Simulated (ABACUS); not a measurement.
# Run report: FeSi$_{2}$, band-structure run (part 1 of 2)

The run: band-structure run of FeSi$_{2}$ (P4/mmm, 3 atoms in the cell). Method and program: Kohn-Sham DFT of a periodic cell, LDA, PseudoDojo NC SR 0.4.1 LDA stringent, spin-polarised (ABACUS 3.10.1).

The structure derives from an entry of the Crystallography Open Database.

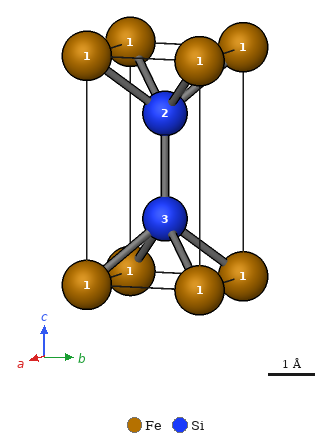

*The input geometry (ball-and-stick view of the cell of the calculation, seen slightly off an axis; atoms are numbered from 1 in the order of the input).*

Results in brief

```tsv
quantity	value
outcome	converged
space group (tolerance 0.01 Å)	P4/mmm (123)
electrons treated	24
free energy	−3669.1792 eV
Fermi energy of the self-consistent step	13.984 eV
gap on the k-point mesh	none (metallic)
net moment of the cell	0.00 μB
integrated absolute moment	0.00 μB
pressure	−6.06 GPa
largest force (length of the vector)	0.088 eV/Å
hardware	4 threads of Intel Xeon (Sapphire Rapids), 16 GiB of memory available, shared host
```

Remarks

The cell is under a tension of 6.1 GPa at this level, so it is not at its equilibrium volume.

The input
```
INPUT_PARAMETERS
suffix              FeSi2
calculation         scf
basis_type          pw
pseudo_dir          ./
latname             st
symmetry            1
dft_functional      pz
ecutwfc             139
pseudo_rcut         10
nspin               2
nbands              24
ks_solver           dav
smearing_method     fd
smearing_sigma      0.00367493
scf_thr             1e-08
scf_nmax            100
mixing_type         broyden
mixing_beta         0.4
cal_force           1
cal_stress          1
out_chg             1
out_pot             2
out_elf             1
```

File STRU
```
ATOMIC_SPECIES
Fe 55.8450 Fe.upf
Si 28.0850 Si.upf

LATTICE_CONSTANT
5.0720249185

LATTICE_PARAMETERS
1.9105812221

ATOMIC_POSITIONS
Direct

Fe
0.0
1
0.0000000000 0.0000000000 0.0000000000 1 1 1 mag 3

Si
0.0
2
0.5000000000 0.5000000000 0.7300000000 1 1 1 mag 0
0.5000000000 0.5000000000 0.2700000000 1 1 1 mag 0
```

File KPT
```
K_POINTS
0
Gamma
8 8 4 0 0 0
```

Launch command:
```bash
OMP_NUM_THREADS=1 mpirun -np 4 abacus > log
```

Log
```
ABACUS v3.10.1

               Atomic-orbital Based Ab-initio Computation at UStc

 ------------------------------------------------------------------------------------

 READING GENERAL INFORMATION
                           global_out_dir = OUT.FeSi2/
                           global_in_card = INPUT
                               pseudo_dir = ./
                              orbital_dir =
                                    DSIZE = 4
                                    GSIZE = 1

 READING UNITCELL INFORMATION
                                    ntype = 2
                  lattice constant (Bohr) = 5.07202
              lattice constant (Angstrom) = 2.684

 READING ATOM TYPE 1
                               atom label = Fe
                      L=0, number of zeta = 1
                      L=1, number of zeta = 1
                      L=2, number of zeta = 1
             number of atom for this type = 1
               magnetization of element 1 = 3

 READING ATOM TYPE 2
                               atom label = Si
                      L=0, number of zeta = 1
                      L=1, number of zeta = 1
                      L=2, number of zeta = 1
             number of atom for this type = 2
               magnetization of element 2 = 0

                        TOTAL ATOM NUMBER = 3
DIRECT COORDINATES
    atom                   x                   y                   z     mag                  vx                  vy                  vz
taud_Fe1            0.0000000000        0.0000000000        0.0000000000  3.0000        0.0000000000        0.0000000000        0.0000000000
taud_Si1            0.5000000000        0.5000000000        0.7300000000  0.0000        0.0000000000        0.0000000000        0.0000000000
taud_Si2            0.5000000000        0.5000000000        0.2700000000  0.0000        0.0000000000        0.0000000000        0.0000000000

                          Volume (Bohr^3) = 249.293
                             Volume (A^3) = 36.9413

 Lattice vectors: (Cartesian coordinate: in unit of a_0)
                   +1                  +0                  +0
                   +0                  +1                  +0
                   +0                  +0            +1.91058
 Reciprocal vectors: (Cartesian coordinate: in unit of 2 pi/a_0)
                   +1                  -0                  +0
                   -0                  +1                  -0
                   +0                  -0           +0.523401
 The esolver type has been set to : ksdft_pw

                PAO radial cut off (Bohr) = 10

 Read in pseudopotential file is Fe.upf
                     pseudopotential type = NC
          exchange-correlation functional = SLAPWNOGXNOGC
                 nonlocal core correction = 1
                        valence electrons = 16
                                     lmax = 2
                           number of zeta = 4
                     number of projectors = 6
                           L of projector = 0
                           L of projector = 0
                           L of projector = 1
                           L of projector = 1
                           L of projector = 2
                           L of projector = 2
 XC functional updated to : pz
          exchange-correlation functional = PZ
                PAO radial cut off (Bohr) = 10

 Read in pseudopotential file is Si.upf
                     pseudopotential type = NC
          exchange-correlation functional = SLAPWNOGXNOGC
                 nonlocal core correction = 1
                        valence electrons = 4
                                     lmax = 2
                           number of zeta = 2
                     number of projectors = 6
                           L of projector = 0
                           L of projector = 0
                           L of projector = 1
                           L of projector = 1
                           L of projector = 2
                           L of projector = 2
 XC functional updated to : pz
          exchange-correlation functional = PZ
     initial pseudo atomic orbital number = 18
 The readin total magnetization is 3

 SETUP THE ELECTRONS NUMBER
            electron number of element Fe = 16
      total electron number of element Fe = 16
            electron number of element Si = 4
      total electron number of element Si = 8
            AUTOSET number of electrons:  = 24
                           occupied bands = 12
                                   NBANDS = 24
                                   NLOCAL = 27

%%%%%%%%%%%%%%%%%%%%%%%%%%%%%%%%%%%%%%%%%%%%%%%%%%%%%%%%%%%%%%%%%%%%%%%%%%%%%%%%%%%%%%%%%%%%%%%%%%%%%%%%%%
 Warning: the number of valence electrons in pseudopotential > 8 for Fe: [Ar] 3d6 4s2
 Pseudopotentials with additional electrons can yield (more) accurate outcomes, but may be less efficient.
 If you're confident that your chosen pseudopotential is appropriate, you can safely ignore this warning.
%%%%%%%%%%%%%%%%%%%%%%%%%%%%%%%%%%%%%%%%%%%%%%%%%%%%%%%%%%%%%%%%%%%%%%%%%%%%%%%%%%%%%%%%%%%%%%%%%%%%%%%%%%

 SETUP THE PLANE WAVE BASIS
 energy cutoff for charge/potential (unit:Ry) = 556
            fft grid for charge/potential = [ 40, 40, 75 ]
                        fft grid division = [ 1, 1, 1 ]
        big fft grid for charge/potential = [ 40, 40, 75 ]
                                     nbxx = 30400
                                     nrxx = 30400

 SETUP PLANE WAVES FOR CHARGE/POTENTIAL
                    number of plane waves = 55081
                         number of sticks = 1137

 PARALLEL PW FOR CHARGE/POTENTIAL
     PROC   COLUMNS(POT)             PW
        1            284          13770
        2            285          13771
        3            283          13769
        4            285          13771
 --------------- sum -------------------
        4           1137          55081
                            number of |g| = 2971
                                  max |g| = 362.274
                                  min |g| = 2

----------- Double Check Mixing Parameters Begin ------------
mixing_type: broyden
mixing_beta: 0.4
mixing_gg0: 1
mixing_gg0_min: 0.1
mixing_beta_mag: 1.6
mixing_gg0_mag: 0
mixing_ndim: 8
----------- Double Check Mixing Parameters End ------------

 LATTICE VECTORS: (CARTESIAN COORDINATE: IN UNIT OF A0)
                   +1                  +0                  +0
                   +0                  +1                  +0
                   +0                  +0            +1.91058
                       right hand lattice = 1
                                   NORM_A = 1
                                   NORM_B = 1
                                   NORM_C = 1.91058
                           ALPHA (DEGREE) = 90
                           BETA  (DEGREE) = 90
                           GAMMA (DEGREE) = 90

 The lattice vectors have been changed (STRU_SIMPLE.cif)

(for optimal symmetric configuration:)
                             BRAVAIS TYPE = 5
                     BRAVAIS LATTICE NAME = 05. Tetrogonal P (simple)
                                    ibrav = 5
                                    IBRAV = 5
                                  BRAVAIS = SIMPLE TETROGONAL CELL
                       LATTICE CONSTANT A = 1
                                C/A RATIO = 1.91058
Original cell was already a primitive cell.
                        ROTATION MATRICES = 16
              PURE POINT GROUP OPERATIONS = 16
                   SPACE GROUP OPERATIONS = 16
                              POINT GROUP = D_4h
               POINT GROUP IN SPACE GROUP = D_4h

 SETUP K-POINTS
                                    nspin = 2
                   Input type of k points = Monkhorst-Pack(Gamma)
                                   nkstot = 256
                       right hand lattice = 1
(for reciprocal lattice: )
                             BRAVAIS TYPE = 5
                     BRAVAIS LATTICE NAME = 05. Tetrogonal P (simple)
                                    ibrav = 5
                       right hand lattice = 1
(for k-lattice: )
                             BRAVAIS TYPE = 5
                     BRAVAIS LATTICE NAME = 05. Tetrogonal P (simple)
                                    ibrav = 5
                       right hand lattice = 1
                        ROTATION MATRICES = 16
                               nkstot_ibz = 45
K-POINTS REDUCTION ACCORDING TO SYMMETRY
     IBZ    DIRECT_X    DIRECT_Y    DIRECT_Z  WEIGHT  ibz2bz
       1  0.00000000  0.00000000  0.00000000  0.0039       0
       2  0.12500000  0.00000000  0.00000000  0.0156       1
       3  0.25000000  0.00000000  0.00000000  0.0156       2
       4  0.37500000  0.00000000  0.00000000  0.0156       3
       5  0.50000000  0.00000000  0.00000000  0.0078       4
       6  0.12500000  0.12500000  0.00000000  0.0156       9
       7  0.25000000  0.12500000  0.00000000  0.0312      10
       8  0.37500000  0.12500000  0.00000000  0.0312      11
       9  0.50000000  0.12500000  0.00000000  0.0156      12
      10  0.25000000  0.25000000  0.00000000  0.0156      18
      11  0.37500000  0.25000000  0.00000000  0.0312      19
      12  0.50000000  0.25000000  0.00000000  0.0156      20
      13  0.37500000  0.37500000  0.00000000  0.0156      27
      14  0.50000000  0.37500000  0.00000000  0.0156      28
      15  0.50000000  0.50000000  0.00000000  0.0039      36
      16  0.00000000  0.00000000  0.25000000  0.0078      64
      17  0.12500000  0.00000000  0.25000000  0.0312      65
      18  0.25000000  0.00000000  0.25000000  0.0312      66
      19  0.37500000  0.00000000  0.25000000  0.0312      67
      20  0.50000000  0.00000000  0.25000000  0.0156      68
      21  0.12500000  0.12500000  0.25000000  0.0312      73
      22  0.25000000  0.12500000  0.25000000  0.0625      74
      23  0.37500000  0.12500000  0.25000000  0.0625      75
      24  0.50000000  0.12500000  0.25000000  0.0312      76
      25  0.25000000  0.25000000  0.25000000  0.0312      82
      26  0.37500000  0.25000000  0.25000000  0.0625      83
      27  0.50000000  0.25000000  0.25000000  0.0312      84
      28  0.37500000  0.37500000  0.25000000  0.0312      91
      29  0.50000000  0.37500000  0.25000000  0.0312      92
      30  0.50000000  0.50000000  0.25000000  0.0078     100
[... 15 further k points ...]

                               nkstot now = 45
[... K-POINTS DIRECT COORDINATES: 45 rows ...]

           k-point number in this process = 45
       minimum distributed K point number = 45
[... stars of the k points ...]
                             nks(nspin=2) = 90
                          nkstot(nspin=2) = 90

[... K-POINTS CARTESIAN COORDINATES: 90 rows ...]

[... K-POINTS DIRECT COORDINATES: 90 rows ...]

 SETUP PLANE WAVES FOR WAVE FUNCTIONS
     energy cutoff for wavefunc (unit:Ry) = 139
              fft grid for wave functions = [ 40, 40, 75 ]
                    number of plane waves = 8683
                         number of sticks = 333

 PARALLEL PW FOR WAVE FUNCTIONS
     PROC   COLUMNS(POT)             PW
        1             83           2169
        2             83           2171
        3             83           2171
        4             84           2172
 --------------- sum -------------------
        4            333           8683

 SETUP NONLOCAL PSEUDOPOTENTIALS IN PLANE WAVE BASIS
 Fe non-local projectors:
 projector 1 L=0
 projector 2 L=0
 projector 3 L=1
 projector 4 L=1
 projector 5 L=2
 projector 6 L=2
 Si non-local projectors:
 projector 1 L=0
 projector 2 L=0
 projector 3 L=1
 projector 4 L=1
 projector 5 L=2
 projector 6 L=2
      TOTAL NUMBER OF NONLOCAL PROJECTORS = 54

 Init Non-Local PseudoPotential table :
 Init Non-Local-Pseudopotential done.

                                     npwx = 1740

 Make real space PAO into reciprocal space.
       max mesh points in Pseudopotential = 1001
     dq(describe PAO in reciprocal space) = 0.01
                                    max q = 1419

 number of pseudo atomic orbitals for Fe is 4
WARNING: norm of atomic wavefunction # 4 of atomic type Fe is 0.999923, renormalized

 number of pseudo atomic orbitals for Si is 2
WARNING: norm of atomic wavefunction # 2 of atomic type Si is 0.999862, renormalized

 -------------------------------------------
 SELF-CONSISTENT
 -------------------------------------------
                                 init_chg = atomic

 PW ALGORITHM --------------- ION=   1  ELEC=   1--------------------------------
          total magnetism (Bohr mag/cell) = 0.861977
       absolute magnetism (Bohr mag/cell) = 1.22904
                        nelec for spin up = 12.431
                      nelec for spin down = 11.569

 Density error is 0.909054054948
                          Error Threshold = 0.01
----------------------------------------------------------
     Energy           Rydberg                 eV
----------------------------------------------------------
 E_KohnSham     -269.4060301245      -3665.4570852530
 E_Harris       -253.0018975255      -3442.2674111586
 E_Fermi        0.9549898060         12.9933028929
----------------------------------------------------------

 PW ALGORITHM --------------- ION=   1  ELEC=   2--------------------------------
          total magnetism (Bohr mag/cell) = -0.017682663531
       absolute magnetism (Bohr mag/cell) = 0.190359401615
                        nelec for spin up = 11.9911586682
                      nelec for spin down = 12.0088413318

 Density error is 2.04449224288
                          Error Threshold = 0.00378772522895
----------------------------------------------------------
     Energy           Rydberg                 eV
----------------------------------------------------------
 E_KohnSham     -269.4785985553      -3666.4444294065
 E_Harris       -297.1452503510      -4042.8685384098
 E_Fermi        1.1573161747         15.7460943638
----------------------------------------------------------

 PW ALGORITHM --------------- ION=   1  ELEC=   3--------------------------------
          total magnetism (Bohr mag/cell) = 0.129137202562
       absolute magnetism (Bohr mag/cell) = 0.219599770018
                        nelec for spin up = 12.0645686013
                      nelec for spin down = 11.9354313987

 Density error is 0.0276063014663
                          Error Threshold = 0.00378772522895
----------------------------------------------------------
     Energy           Rydberg                 eV
----------------------------------------------------------
 E_KohnSham     -269.6763280176      -3669.1346767566
 E_Harris       -268.1337876524      -3648.1473383946
 E_Fermi        1.0226135701         13.9133714048
----------------------------------------------------------

 PW ALGORITHM --------------- ION=   1  ELEC=   4--------------------------------
          total magnetism (Bohr mag/cell) = 0.110511840136
       absolute magnetism (Bohr mag/cell) = 0.127645408829
                        nelec for spin up = 12.0552559201
                      nelec for spin down = 11.9447440799

 Density error is 0.00483356977007
                          Error Threshold = 0.00011502625611
```
